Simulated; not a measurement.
# Infrared spectrum of CaO from first principles

Lime (CaO, space group Fm3̄m, No. 225), with a = 4.704 Å. The modes were computed with LDA by linear response (a plane-wave cutoff of 1143 eV and 8 × 8 × 8 k-points). Each line is drawn with a width of 12 cm⁻¹, chosen for the plot; the lines are those of transverse modes, and the longitudinal ones of polar modes lie higher.

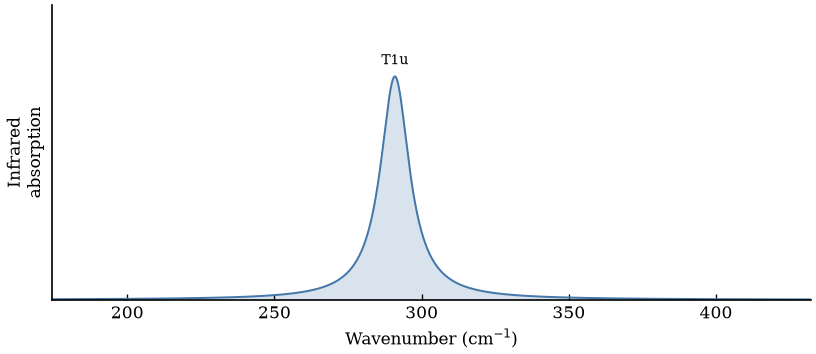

With two atoms in the primitive cell there are 3 optical modes. The two transverse ones lie at 290.9 cm⁻¹; the longitudinal one is lifted by its electric field. No mode appears in both spectra, as must be in a crystal with inversion symmetry. The vibrations raise the dielectric constant from 3.87 (electrons alone) to 14.92. By the Lyddane–Sachs–Teller relation the longitudinal partner of the single infrared mode then lies at 571 cm⁻¹.

Measured cost: 62 s on 2 threads of Intel Xeon Platinum 8375C at 2.90GHz (Ice Lake), shared host (DFPT phonons and Raman tensors, LDA, CaO, 2 atoms, k-mesh 8×8×8, cutoff 1142.9 eV).
